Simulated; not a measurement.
# MnO: one cell, many SCF starts, part 3 of 4

Wanted: the lowest electronic state of MnO in this cell. One SCF may end in a higher state, so several starts are tried. The cell (4 atoms) is MnO in its deposited structure (space group Fm-3m, primitive cell doubled). Source: COD entry 1514114, which need not be the ambient phase.

DFT HSE06, PAW, plane waves, scalar-relativistic. The steps go on from the part before.

**4. No spin polarisation**

input.yaml

```yaml
crystal:
  lattice:
    - [0.0, 4.442, 4.442]
    - [2.221, 0.0, 2.221]
    - [2.221, 2.221, 0.0]
  atoms:
    - { symbol: Mn, position: [0.0, 0.0, 0.0] }
    - { symbol: Mn, position: [0.5, 0.0, 0.0] }
    - { symbol: O, position: [0.25, 0.5, 0.5] }
    - { symbol: O, position: [0.75, 0.5, 0.5] }
hamiltonian:
  xc: hse06
  pseudopotentials: { kind: paw }
basis:
  ecutwfc: 420
kpoints:
  mp_grid: { grid: [3, 5, 5] }
scf:
  occupations: { method: fermi_dirac, width: 0.02 }
  lower_state_search: "off"
output:
  forces: true
  stress: true
  write_density: true
  write_potential: true
  elf: true
  volumetric_format: npy
```

The run is started by

```console
$ dft run input.yaml --threads 4 --pin off --max-ram 10240MiB --backend cpu --events-out ev --progress --plain --runs-dir out
```

Log:

```text
[... 14 lines as in an earlier run ...]
Bands: 26, of which v1, the nominal top of the filled ones, is band 21 counted from 1 (20 counted from 0)
[... 9 lines as in an earlier run ...]
Initial density: superposition of atomic densities (neutral atoms: chi_scale 0, normalization atom), corrected by the library's trained network
[... 2 lines as in an earlier run ...]
SCF iter   1: F=—  HF=-8928.025670 eV  |F-HF|=—  |Δ(HF+E_count)|=         —  Δρ=1.22e-2  dr2=1.38e-2  ethr=1.77e-3  ⟨swp⟩=4.9  Hψ=2570  notcnv=0
preconditioner: auto → Kerker (q_TF=auto, 2.709 Å⁻¹)  [metal: Δε(μ)=0.008 eV  Ē_g=6.429 eV  σ=0.020 eV  W_gap=0.10  n_scr=16 (ndim 8)  ℏωp=28.6 eV  f_vac=0.000  D(μ)=15.81/eV (n_scr^D=360)]
SCF iter   2: F=—  HF=-8928.027459 eV  |F-HF|=—  |Δ(HF+E_count)|=   1.79e-3  Δρ=6.61e-3  dr2=3.36e-3  ethr=3.28e-5  ⟨swp⟩=3.9  Hψ=1534  notcnv=0
SCF iter   3: F=—  HF=-8928.028397 eV  |F-HF|=—  |Δ(HF+E_count)|=   9.38e-4  Δρ=5.00e-3  dr2=2.63e-3  ethr=8.00e-6  ⟨swp⟩=2.7  Hψ=1275  notcnv=0  defer=1
iter 4 solved again at ethr=1.48e-7 eV; its pass at ethr=6.26e-6 eV (dr2=6.20e-5 eV) is discarded
SCF iter   4: F=—  HF=-8928.027875 eV  |F-HF|=—  |Δ(HF+E_count)|=   5.22e-4  Δρ=7.50e-4  dr2=6.57e-5  ethr=1.48e-7  ⟨swp⟩=4.6  Hψ=2765  notcnv=0  defer=1
SCF iter   5: F=—  HF=-8928.027891 eV  |F-HF|=—  |Δ(HF+E_count)|=   1.55e-5  Δρ=2.81e-4  dr2=1.14e-5  ethr=1.48e-7  ⟨swp⟩=2.2  Hψ=1176  notcnv=0
SCF iter   6: F=—  HF=-8928.027897 eV  |F-HF|=—  |Δ(HF+E_count)|=   6.56e-6  Δρ=1.71e-4  dr2=4.52e-6  ethr=2.71e-8  ⟨swp⟩=3.5  Hψ=1446  notcnv=0
SCF iter   7: F=—  HF=-8928.027897 eV  |F-HF|=—  |Δ(HF+E_count)|=   3.14e-7  Δρ=5.61e-5  dr2=9.04e-7  ethr=1.08e-8  ⟨swp⟩=2.1  Hψ=1171  notcnv=0
SCF iter   8: F=—  HF=-8928.027898 eV  |F-HF|=—  |Δ(HF+E_count)|=   1.41e-7  Δρ=1.45e-5  dr2=7.80e-8  ethr=2.15e-9  ⟨swp⟩=3.3  Hψ=1433  notcnv=0
SCF iter   9: F=—  HF=-8928.027898 eV  |F-HF|=—  |Δ(HF+E_count)|=   3.51e-8  Δρ=5.57e-6  dr2=7.10e-9  ethr=1.86e-10  ⟨swp⟩=4.1  Hψ=1471  notcnv=0
[... 2 lines left out ...]
SCF 1 converged in 11 iterations: F = -8928.027898 eV  dr2 = 6.23e-10
Initial density: handed on by an earlier stage of this run
Initial wavefunctions: those handed on with the density
[... 2 lines as in an earlier run ...]
Frozen-core exchange: fock
[... 2 lines left out ...]
preconditioner: auto → Kerker (q_TF=auto, 2.709 Å⁻¹)  [metal: Δε(μ)=0.024 eV  Ē_g=8.683 eV  σ=0.020 eV  W_gap=0.29  n_scr=16 (ndim 8)  ℏωp=28.6 eV  f_vac=0.000  D(μ)=4.70/eV (n_scr^D=60)]
[... 13 lines left out ...]
SCF 2 converged in 13 iterations: F = -8923.593765 eV  dr2 = 1.70e-8
hybrid outer 1: dexx = +7.852e-1 eV, tail = 1.02e-1 eV
[... 1 line as in an earlier run ...]
Frozen-core exchange: fock
[... 1 line left out ...]
preconditioner: auto → Kerker (q_TF=auto, 2.709 Å⁻¹)  [metal: Δε(μ)=0.022 eV  Ē_g=8.764 eV  σ=0.020 eV  W_gap=0.26  n_scr=16 (ndim 8)  ℏωp=28.6 eV  f_vac=0.000  D(μ)=12.94/eV (n_scr^D=274)]
[... 8 lines left out ...]
SCF 3 converged in 9 iterations: F = -8923.769944 eV  dr2 = 5.72e-9
  Residual-converged pass: ⟨swp⟩=4.0  Hψ=1646  notcnv=0  max |occ|·‖R‖ = 2.4e-6 eV (tolerance 2.4e-6 eV)  dr2=5.44e-9  dr2_onsite=2.04e-9  max |Δocc| = 1.7e-10
hybrid outer 2: dexx = +3.530e-2 eV, tail = 4.17e-1 eV, Δε = 1.11e-1 eV (about 4.81e-1 eV left of the loop's levels)
[... 1 line as in an earlier run ...]
Frozen-core exchange: fock
[... 1 line left out ...]
preconditioner: auto → Kerker (q_TF=auto, 2.709 Å⁻¹)  [metal: Δε(μ)=0.014 eV  Ē_g=8.822 eV  σ=0.020 eV  W_gap=0.17  n_scr=16 (ndim 8)  ℏωp=28.6 eV  f_vac=0.000  D(μ)=7.04/eV (n_scr^D=110)]
[... 8 lines left out ...]
SCF 4 converged in 9 iterations: F = -8923.872578 eV  dr2 = 3.57e-9
  Residual-converged pass: ⟨swp⟩=3.7  Hψ=1697  notcnv=0  max |occ|·‖R‖ = 2.3e-6 eV (tolerance 2.4e-6 eV)  dr2=2.87e-9  dr2_onsite=1.46e-9  max |Δocc| = 2.7e-10
hybrid outer 3: dexx = +1.258e-1 eV, tail = inf eV, Δε = 2.03e-1 eV (about 8.92e-1 eV left of the loop's levels), ΔF = 1.55e-24 eV/Å (tail inf)
[... 1 line as in an earlier run ...]
Frozen-core exchange: fock
[... 1 line left out ...]
preconditioner: auto → Kerker (q_TF=auto, 2.709 Å⁻¹)  [metal: Δε(μ)=0.045 eV  Ē_g=8.927 eV  σ=0.020 eV  W_gap=0.43  n_scr=16 (ndim 8)  ℏωp=28.6 eV  f_vac=0.000  D(μ)=4.36/eV (n_scr^D=60)]
[... 8 lines left out ...]
SCF 5 converged in 9 iterations: F = -8924.124867 eV  dr2 = 2.48e-9
  Residual-converged pass: ⟨swp⟩=3.2  Hψ=1554  notcnv=0  max |occ|·‖R‖ = 2.4e-6 eV (tolerance 2.4e-6 eV)  dr2=2.81e-9  dr2_onsite=5.09e-10  max |Δocc| = 1.9e-10
hybrid outer 4: dexx = +1.226e-1 eV, tail = inf eV, Δε = 3.58e-1 eV (about 7.11e1 eV left of the loop's levels), ΔF = 8.27e-25 eV/Å (tail inf)
[... 1 line as in an earlier run ...]
Frozen-core exchange: fock
[... 1 line left out ...]
preconditioner: auto → Kerker (q_TF=auto, 2.709 Å⁻¹)  [metal: Δε(μ)=0.008 eV  Ē_g=9.028 eV  σ=0.020 eV  W_gap=0.10  n_scr=16 (ndim 8)  ℏωp=28.6 eV  f_vac=0.000  D(μ)=5.86/eV (n_scr^D=98)]
[... 7 lines left out ...]
SCF 6 converged in 8 iterations: F = -8924.298267 eV  dr2 = 1.52e-9
  Residual-converged pass: ⟨swp⟩=3.0  Hψ=1309  notcnv=0  max |occ|·‖R‖ = 2.4e-6 eV (tolerance 2.4e-6 eV)  dr2=1.59e-9  dr2_onsite=3.83e-10  max |Δocc| = 7.4e-11
hybrid outer 5: dexx = +2.227e-2 eV, tail = 3.79e0 eV, Δε = 3.59e-1 eV (about 6.22e-1 eV left of the loop's levels), ΔF = 2.52e-29 eV/Å (tail 8.65e-24)
[... 1 line as in an earlier run ...]
Frozen-core exchange: fock
[... 1 line left out ...]
preconditioner: auto → Kerker (q_TF=auto, 2.709 Å⁻¹)  [metal: Δε(μ)=0.025 eV  Ē_g=9.051 eV  σ=0.020 eV  W_gap=0.30  n_scr=16 (ndim 8)  ℏωp=28.6 eV  f_vac=0.000  D(μ)=4.31/eV (n_scr^D=60)]
[... 7 lines left out ...]
SCF 7 converged in 8 iterations: F = -8924.331884 eV  dr2 = 1.69e-9
  Residual-converged pass: ⟨swp⟩=2.9  Hψ=1364  notcnv=0  max |occ|·‖R‖ = 2.4e-6 eV (tolerance 2.4e-6 eV)  dr2=1.71e-9  dr2_onsite=3.29e-10  max |Δocc| = 7.9e-12
hybrid outer 6: dexx = +7.033e-3 eV, tail = 2.31e-2 eV, Δε = 1.61e-1 eV (about 3.06e-1 eV left of the loop's levels), ΔF = 5.05e-29 eV/Å (tail 4.75e-24)
[... 1 line as in an earlier run ...]
Frozen-core exchange: fock
[... 1 line left out ...]
preconditioner: auto → Kerker (q_TF=auto, 2.709 Å⁻¹)  [metal: Δε(μ)=0.039 eV  Ē_g=9.054 eV  σ=0.020 eV  W_gap=0.39  n_scr=16 (ndim 8)  ℏωp=28.6 eV  f_vac=0.000  D(μ)=3.26/eV (n_scr^D=28)]
[... 5 lines left out ...]
SCF 8 converged in 6 iterations: F = -8924.342653 eV  dr2 = 6.48e-9
  Residual-converged pass: ⟨swp⟩=3.3  Hψ=1621  notcnv=0  max |occ|·‖R‖ = 2.4e-6 eV (tolerance 2.4e-6 eV)  dr2=6.40e-9  dr2_onsite=1.17e-9  max |Δocc| = 6.7e-11
hybrid outer 7: dexx = +1.993e-3 eV, tail = 6.78e-3 eV, Δε = 6.73e-2 eV (about 1.24e-1 eV left of the loop's levels), ΔF = 2.52e-29 eV/Å (tail 2.57e-24)
[... 1 line as in an earlier run ...]
Frozen-core exchange: fock
[... 1 line left out ...]
preconditioner: auto → Kerker (q_TF=auto, 2.709 Å⁻¹)  [metal: Δε(μ)=0.030 eV  Ē_g=9.056 eV  σ=0.020 eV  W_gap=0.33  n_scr=16 (ndim 8)  ℏωp=28.6 eV  f_vac=0.000  D(μ)=3.10/eV (n_scr^D=28)]
[... 5 lines left out ...]
SCF 9 stopped early in 6 iterations: F = -8924.347976 eV  dr2 = 4.39e-4
hybrid outer 8: dexx = +7.700e-3 eV, tail = inf eV, Δε = 6.46e-2 eV (about 8.70e-2 eV left of the loop's levels)
[... 1 line as in an earlier run ...]
Frozen-core exchange: fock
[... 1 line left out ...]
preconditioner: auto → Kerker (q_TF=auto, 2.709 Å⁻¹)  [metal: Δε(μ)=0.027 eV  Ē_g=9.057 eV  σ=0.020 eV  W_gap=0.32  n_scr=16 (ndim 8)  ℏωp=28.6 eV  f_vac=0.000  D(μ)=3.08/eV (n_scr^D=28)]
[... 12 lines left out ...]
SCF iter  13: F=-8924.348494 eV  HF=-8924.348494 eV  |F-HF|=2.03e-7  |Δ(HF+E_count)|=   3.41e-7  Δρ=3.21e-5  dr2=3.60e-7  ethr=6.77e-11  ⟨swp⟩=5.0  Hψ=2329  notcnv=0
SCF 10 stopped early in 13 iterations: F = -8924.348494 eV  dr2 = 3.60e-7
hybrid outer 9: dexx = +1.564e-3 eV, tail = 4.50e-5 eV, Δε = 1.09e-2 eV (about 5.40e-3 eV left of the loop's levels)
[... 1 line as in an earlier run ...]
Frozen-core exchange: fock
SCF iter   1: F=—  HF=-8924.348495 eV  |F-HF|=—  |Δ(HF+E_count)|=         —  Δρ=3.35e-5  dr2=2.75e-7  ethr=3.63e-8  ⟨swp⟩=3.3  Hψ=1445  notcnv=0
preconditioner: auto → Kerker (q_TF=auto, 2.709 Å⁻¹)  [metal: Δε(μ)=0.023 eV  Ē_g=9.058 eV  σ=0.020 eV  W_gap=0.28  n_scr=16 (ndim 8)  ℏωp=28.6 eV  f_vac=0.000  D(μ)=3.16/eV (n_scr^D=28)]
SCF iter   2: F=—  HF=-8924.348495 eV  |F-HF|=—  |Δ(HF+E_count)|=   1.27e-7  Δρ=2.58e-5  dr2=1.90e-7  ethr=2.70e-10  ⟨swp⟩=4.2  Hψ=1556  notcnv=0
SCF iter   3: F=—  HF=-8924.348495 eV  |F-HF|=—  |Δ(HF+E_count)|=   2.09e-7  Δρ=1.79e-5  dr2=1.15e-7  ethr=1.59e-10  ⟨swp⟩=4.2  Hψ=1600  notcnv=0  defer=1
SCF iter   4: F=—  HF=-8924.348496 eV  |F-HF|=—  |Δ(HF+E_count)|=   2.11e-7  Δρ=1.36e-5  dr2=7.41e-8  ethr=1.07e-10  ⟨swp⟩=4.6  Hψ=1879  notcnv=0  defer=1
SCF iter   5: F=—  HF=-8924.348496 eV  |F-HF|=—  |Δ(HF+E_count)|=   1.05e-7  Δρ=8.59e-6  dr2=2.98e-8  ethr=9.19e-11  ⟨swp⟩=4.4  Hψ=1705  notcnv=0  defer=1
SCF iter   6: F=-8924.348496 eV  HF=-8924.348496 eV  |F-HF|=8.95e-10  |Δ(HF+E_count)|=   7.17e-8  Δρ=2.59e-6  dr2=3.74e-9  ethr=3.25e-11  ⟨swp⟩=5.1  Hψ=2275  notcnv=0  defer=1
SCF 11 converged in 6 iterations: F = -8924.348496 eV  dr2 = 3.74e-9
  Residual-converged pass: ⟨swp⟩=2.8  Hψ=1174  notcnv=0  max |occ|·‖R‖ = 1.5e-6 eV (tolerance 1.5e-6 eV)  dr2=3.74e-9  dr2_onsite=3.49e-10  max |Δocc| = 9.3e-12
hybrid outer 10: dexx = +8.564e-6 eV, tail = 1.39e-7 eV, Δε = 2.25e-3 eV (about 7.58e-4 eV left of the loop's levels)
[... 1 line as in an earlier run ...]
Frozen-core exchange: fock
SCF iter   1: F=—  HF=-8924.348496 eV  |F-HF|=—  |Δ(HF+E_count)|=         —  Δρ=3.33e-6  dr2=4.73e-9  ethr=3.87e-10  ⟨swp⟩=4.0  Hψ=1397  notcnv=0
preconditioner: auto → Kerker (q_TF=auto, 2.709 Å⁻¹)  [metal: Δε(μ)=0.023 eV  Ē_g=9.058 eV  σ=0.020 eV  W_gap=0.27  n_scr=16 (ndim 8)  ℏωp=28.6 eV  f_vac=0.000  D(μ)=3.16/eV (n_scr^D=28)]
SCF iter   2: F=—  HF=-8924.348496 eV  |F-HF|=—  |Δ(HF+E_count)|=  4.37e-10  Δρ=2.13e-6  dr2=2.26e-9  ethr=1.01e-11  ⟨swp⟩=3.9  Hψ=1322  notcnv=0  defer=1
SCF iter   3: F=-8924.348496 eV  HF=-8924.348496 eV  |F-HF|=7.82e-11  |Δ(HF+E_count)|=  1.89e-10  Δρ=1.00e-6  dr2=2.88e-10  ethr=4.93e-12  ⟨swp⟩=3.2  Hψ=1236  notcnv=0  defer=1
SCF 12 converged in 3 iterations: F = -8924.348496 eV  dr2 = 2.88e-10
  Residual-converged pass: ⟨swp⟩=3.0  Hψ=1583  notcnv=0  max |occ|·‖R‖ = 9.1e-7 eV (tolerance 9.5e-7 eV)  dr2=2.87e-10  dr2_onsite=4.87e-11  max |Δocc| = 9.2e-12
hybrid outer 11: dexx = +1.240e-9 eV, tail = 2.92e-9 eV, Δε = 6.15e-5 eV (about 1.33e-4 eV left of the loop's levels), ΔF = 3.79e-29 eV/Å (tail 5.58e-28)
the last iteration of the SCF fills more bands at one k-point than at another: 20 at k=6 and 22 at k=9 (a band counts as filled where it holds over half of its capacity, the bands of one level by their mean; [...]
hybrid SCF converged: 11 outer / 90 inner (+11 warm-up), last move |dexx| = 1.24e-9 eV, tail = 2.92e-9 eV
Stability not checked: this state was not tested for a lower state beside it, because the functional holds exact exchange (a hybrid, or Hartree-Fock), whose exchange loop this test does not read (fock_operator; see scf.lower_state_search)
Free energy (F): -8924.348496 eV
Frozen-core exchange: fock
Harris-Foulkes:  -8924.348496 eV  (|F-HF|=7.82e-11)
Internal energy: -8924.344303 eV  (E = F + TS)
E sigma→0 (E₀):  -8924.346400 eV
Entropy (-TS):   -0.004192 eV (-1.048 meV/atom)
Fermi energy:    12.347497 eV
--- Per-component energies (eV) ---
  E_band       = -610.989922
  E_kinetic    = 951.051945
  E_local      = -4429.041736  (includes V_loc(G=0)·N_el)
  E_nonlocal   = 589.753013
  E_hartree    = 1768.654487
  E_xc         = -294.711369
  E_vxc        = -373.203364  (∫ρ·V_xc dr)
  E_exx        = -166.963241  (= α·E_x^exact, valence–valence)
  E_paw        = -2827.598515  (= ΣΔE_a)
  E_vpaw       = -552.937291  (= ΣTr[D̂ρ^β])
  E_aug_tail   = 0.004719  (compensation charges beyond the density's cutoff)
  E_ewald      = -4515.047159
  E_core_change = -0.446446  (= ΣΔE_core)
  E_smearing   = -0.004192  (= −TS)
  E_closure    = -0.000002  (closes the sum)
  Σ components = -8924.348496   (vs F -8924.348496, Δ=1.82e-12)
--- Forces (eV/Å), atoms counted from 1 ---
  atom   1  Mn    -0.00000000     0.00000000    -0.00000000
  atom   2  Mn     0.00000000     0.00000000    -0.00000000
  atom   3  O      0.00000000     0.00000000     0.00000000
  atom   4  O      0.00000000     0.00000000     0.00000000
  max |Σ_I F_I| component: 3.16e-29 eV/Å
--- Stress (GPa, compression-positive) ---
      -26.533718       0.805356       0.805356
        0.805326     -39.525948      -0.119118
        0.805326      -0.119118     -39.525948
  P = ⅓ Tr σ = -35.1952 GPa (-351.952 kbar)
--- Band table (eV; the first three rows and the last of 24) ---
  k-point 0: bands = ["-72.0406", "-72.0326", "-39.4744", "-39.4063", "-39.3541", "-39.3515", "-38.6904", "-38.6674", "-9.7050", "-8.7128", "3.9000", "6.5655", "6.6564", "8.3330", "8.3366", "8.3869", "9.7529", "9.8361", "10.8121", "10.8644", "10.9881", "12.6712", "13.5268"]
  k-point 1: bands = ["-72.0379", "-72.0314", "-39.4696", "-39.4079", "-39.3725", "-39.3713", "-38.6927", "-38.6776", "-9.3865", "-8.7291", "4.5752", "6.2629", "6.3131", "6.8364", "7.5077", "7.6403", "10.1878", "10.2525", "10.3357", "10.9301", "11.5046", "12.7346", "14.4758"]
  k-point 2: bands = ["-72.0334", "-72.0295", "-39.4664", "-39.4130", "-39.4048", "-39.3956", "-38.6959", "-38.6932", "-8.8178", "-8.7493", "4.1745", "5.0747", "6.6135", "6.7882", "6.8831", "7.2087", "9.1067", "10.7609", "10.9857", "11.0663", "12.3293", "12.8898", "14.4580"]
  k-point 23: bands = ["-72.0359", "-72.0339", "-39.4478", "-39.4381", "-39.3645", "-39.3516", "-38.7027", "-38.6846", "-9.1665", "-8.9679", "5.1561", "5.5557", "6.8940", "7.0630", "7.1321", "7.1801", "10.1679", "10.2984", "10.5751", "10.9014", "11.6001", "12.1809", "14.4989"]
  guard bands above this table: 3 of the run's 26 bands. The solve was not asked for them (output.publish_guard_bands: true or output.eigenvalues: true publishes all)
```

Run time: 27 s. Hardware: 4 threads of Arm Neoverse V2, shared host; peak memory 0.94 GiB.

End: non-magnetic (no spin polarisation), no gap on the k-mesh. It lies 2164 meV/atom above the lowest state so far (step 3).

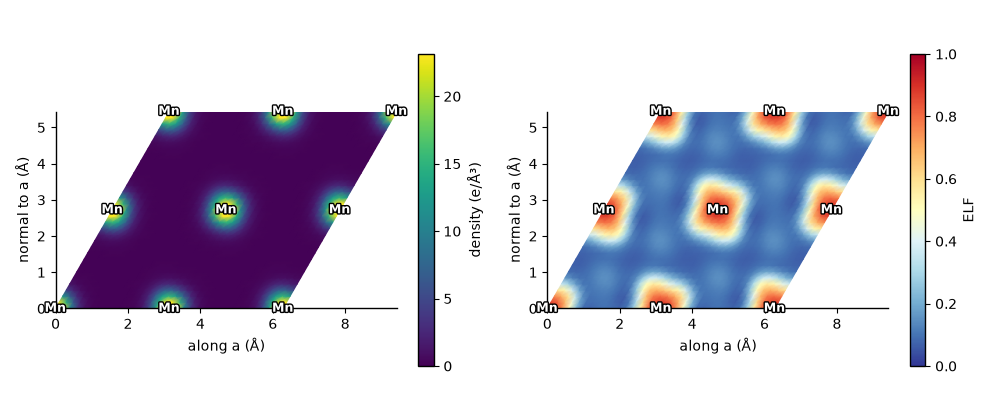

Density (left) and ELF (right) in a lattice plane of the grid's cell (edges 6.28 and 3.14 Å, at 0.000 of the third edge), which holds Mn. Only atoms in the plane are labelled; the density scale stops at 23.14 e/Å³. Both are smooth fields of the valence electrons: close to the nuclei they are not physical.

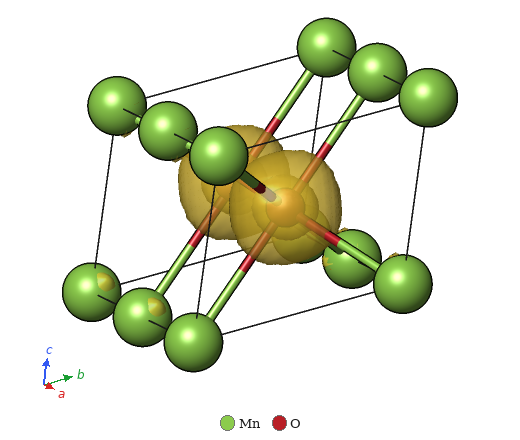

Surface of ELF = 0.77, drawn in one cell.

Outside the cores ELF peaks at 0.83 in the shell around O, 0.7 Å from O.

**5. Spin on, no moments given (the program may seed its own), plain SCF**

input.yaml: that of step 4 with these lines changed.

```diff
@@ -23,5 +23,3 @@
   stress: true
-  write_density: true
-  write_potential: true
-  elf: true
-  volumetric_format: npy
+magnetization:
+  spin_polarized: true
```

The run is started by

```console
$ dft run input.yaml --threads 4 --pin off --max-ram 10240MiB --backend cpu --events-out ev --progress --plain --runs-dir out
```

Log, shortened:

```text
[... 3 lines as in an earlier run ...]
band count auto-derived: 30 (N_el = 42.0; filled up to band 21; 26 by the electrons, moments and atoms)
[... 11 lines as in an earlier run ...]
Bands: 30, of which v1, the nominal top of the filled ones, is band 21 counted from 1 (20 counted from 0)
[... 12 lines as in an earlier run ...]
[...]
Spin contamination: 0.0064 ħ² per cell (⟨S²⟩ above its minimum at these occupations)
Per-site moments (μB) at R_I (Å): [(4.302254165684632, 0.9161625000000001), (4.302254165684632, 0.9161625000000001), (0.2264832547990853, 0.9161625000000001), (0.22648325479908532, 0.9161625000000001)]
Free energy (F): -8932.832107 eV
Frozen-core exchange: fock
[...]
E sigma→0 (E₀):  -8932.832107 eV
Fermi energy:    12.738575 eV
[... 34 lines left out: energy terms, forces, stress, bands ...]
```

Run time: 25 s. Hardware: 4 threads of Arm Neoverse V2, shared host; peak memory 0.97 GiB.

Nothing new: the 29 iterations lead to the state found in step 2 (ferromagnetic).

**6. Moments ++ scaled by 1.4, plain SCF**

input.yaml

```yaml
crystal:
  lattice:
    - [0.0, 4.442, 4.442]
    - [2.221, 0.0, 2.221]
    - [2.221, 2.221, 0.0]
  atoms:
    - { symbol: Mn, position: [0.0, 0.0, 0.0], spin: 6.3 }
    - { symbol: Mn, position: [0.5, 0.0, 0.0], spin: 6.3 }
    - { symbol: O, position: [0.25, 0.5, 0.5] }
    - { symbol: O, position: [0.75, 0.5, 0.5] }
magnetization:
  spin_polarized: true
hamiltonian:
  xc: hse06
  pseudopotentials: { kind: paw }
basis:
  ecutwfc: 420
kpoints:
  mp_grid: { grid: [3, 5, 5] }
scf:
  occupations: { method: fermi_dirac, width: 0.02 }
  lower_state_search: "off"
output:
  forces: true
  stress: true
  write_density: true
  write_potential: true
  elf: true
  volumetric_format: npy
```

The run is started by

```console
$ dft run input.yaml --threads 4 --pin off --max-ram 10240MiB --backend cpu --events-out ev --progress --plain --runs-dir out
```

Log, shortened:

```text
[... 14 lines as in an earlier run ...]
Bands: 33, of which v1, the nominal top of the filled ones, is band 21 counted from 1 (20 counted from 0)
[... 10 lines as in an earlier run ...]
Starting moments: Σ|m| = 12.6 μB on 2 of 4 sites
[... 2 lines as in an earlier run ...]
[...]
Spin contamination: 0.0064 ħ² per cell (⟨S²⟩ above its minimum at these occupations)
Per-site moments (μB) at R_I (Å): [(4.302254027437585, 0.9161625000000001), (4.302254027437586, 0.9161625000000001), (0.22648064597296352, 0.9161625000000001), (0.22648064597296352, 0.9161625000000001)]
Free energy (F): -8932.832107 eV
Frozen-core exchange: fock
[...]
E sigma→0 (E₀):  -8932.832107 eV
Fermi energy:    12.738588 eV
[... 34 lines left out: energy terms, forces, stress, bands ...]
```

Wall time 26 s (4 threads of Arm Neoverse V2, shared host); peak memory 0.98 GiB.

The run ends in the same state as step 2 (ferromagnetic); it took 28 iterations.

**7. A moment on one site alone, plain SCF**

input.yaml: that of step 6 with these lines changed.

```diff
@@ -6,4 +6,4 @@
   atoms:
-    - { symbol: Mn, position: [0.0, 0.0, 0.0], spin: 6.3 }
-    - { symbol: Mn, position: [0.5, 0.0, 0.0], spin: 6.3 }
+    - { symbol: Mn, position: [0.0, 0.0, 0.0], spin: 4.5 }
+    - { symbol: Mn, position: [0.5, 0.0, 0.0] }
     - { symbol: O, position: [0.25, 0.5, 0.5] }
@@ -25,5 +25 @@
   stress: true
-  write_density: true
-  write_potential: true
-  elf: true
-  volumetric_format: npy
```

The run is started by

```console
$ dft run input.yaml --threads 4 --pin off --max-ram 10240MiB --backend cpu --events-out ev --progress --plain --runs-dir out
```

Log, shortened:

```text
[... 14 lines as in an earlier run ...]
Bands: 28, of which v1, the nominal top of the filled ones, is band 21 counted from 1 (20 counted from 0)
[... 10 lines as in an earlier run ...]
Starting moments: Σ|m| = 4.5 μB on 1 of 4 sites
[... 2 lines as in an earlier run ...]
[...]
Spin contamination: 0.0064 ħ² per cell (⟨S²⟩ above its minimum at these occupations)
Per-site moments (μB) at R_I (Å): [(4.302252526357688, 0.9161625000000001), (4.302252536482702, 0.9161625000000001), (0.22648617744514077, 0.9161625000000001), (0.2264861774451408, 0.9161625000000001)]
Free energy (F): -8932.832107 eV
Frozen-core exchange: fock
[...]
E sigma→0 (E₀):  -8932.832107 eV
Fermi energy:    12.738602 eV
[... 34 lines left out: energy terms, forces, stress, bands ...]
```

It took 32 s on 4 threads of Arm Neoverse V2, shared host; peak memory 1 GiB.

Nothing new: the 57 iterations lead to the state found in step 2 (ferromagnetic).

[end of part 3 of 4]
